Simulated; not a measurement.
# 1H-MoSe₂ monolayer: simulated valence spectra at two photon energies

1H-MoSe₂ monolayer; a = 3.292 Å in the plane. Calculated with the PBEsol functional (a plane-wave cutoff of 420 eV and 12 × 12 × 1 k-points). Each shell's density of states is weighted with its atomic cross section and its angular factor (linearly polarised light, analyser at 10°) and broadened (Gaussian of 0.3 eV, Lorentzian of 0.1 eV growing by 0.03 eV per eV of depth). Atoms further below the surface count less.

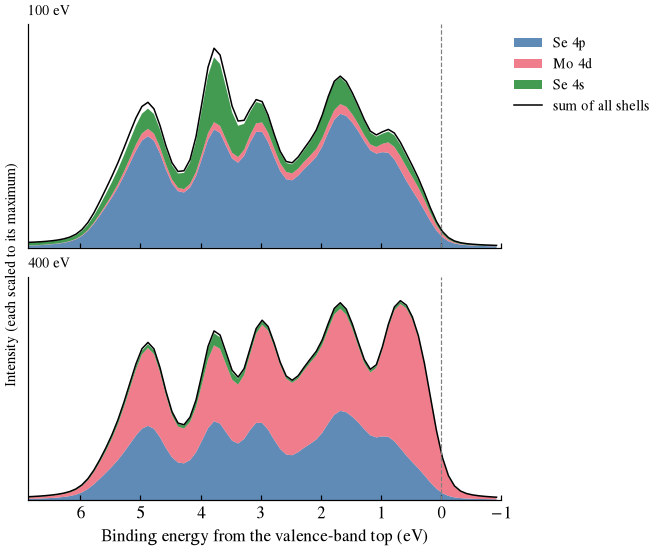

At 100 eV the plotted intensity is mainly Se 4p (73 %) with Se 4s (17 %). At 400 eV the plotted intensity is a mix of Mo 4d (55 %) and Se 4p (41 %). The share of Mo 4d grows the most on going to the higher photon energy. Another strong line lies outside the plot: Se 4s at 12.5 eV.

The levels are Kohn–Sham ones, so measured peaks can lie elsewhere, and satellites and background are missing.

The run (SCF, states at listed k-points and DOS, PBEsol, MoSe2, 3 atoms, k-mesh 12×12×1, cutoff 420 eV) took 20 s on 4 threads of Intel Xeon at 2.50GHz (Skylake/Cascade Lake), shared host.
